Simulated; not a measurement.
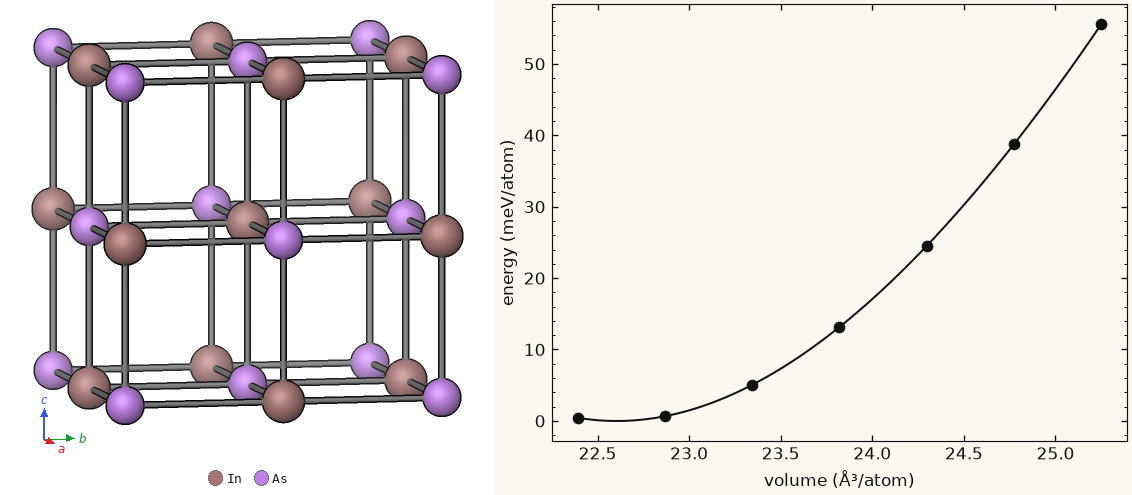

The picture above shows the energy against volume for InAs, space group Fm-3m (No. 225). The conventional cell is drawn beside the plot.

The given structure:
```cif
data_structure
_symmetry_space_group_name_H-M 'P 1'
_symmetry_Int_Tables_number 1
_cell_length_a 4.0691
_cell_length_b 4.0691
_cell_length_c 4.0691
_cell_angle_alpha 60.000
_cell_angle_beta 60.000
_cell_angle_gamma 60.000
_cell_volume 47.64
loop_
_atom_site_label
_atom_site_type_symbol
_atom_site_fract_x
_atom_site_fract_y
_atom_site_fract_z
_atom_site_occupancy
In1 In 0.50000 0.50000 0.50000 1
As1 As 0.00000 0.00000 0.00000 1
```

Method: all-electron LAPW DFT, no spin polarisation; energies at scaled volumes of the given cell, shape and fractions fixed, counted from the fit's minimum, third-order Birch-Murnaghan fit. Level: PBEsol.

- k mesh: 8×8×8
- occupations: Fermi–Dirac
- smearing width: 0.05 eV
- potentials: all electron LAPW, scalar relativistic
- program settings: basis error eV/atom 0.001

From this curve and the settings, what does the calculation give for the pressure at the same points?

The pressure falls from 0.69 GPa at volume 22.39 Å³/atom to −6.03 GPa at 25.25 Å³/atom, and changes sign near 22.61 Å³/atom.

```
volume (Å³/atom)  pressure (GPa)
           22.39            0.69
           22.87           -0.80
           23.34           -2.12
           23.82           -3.29
           24.30           -4.32
           24.77           -5.23
           25.25           -6.03
```

Cost: the PBEsol equation of state behind this (2 atoms in its input) took 77 s (wall time) on one thread of AMD EPYC 7R43 (Zen 3). The host was shared with other jobs. The program was a development build.
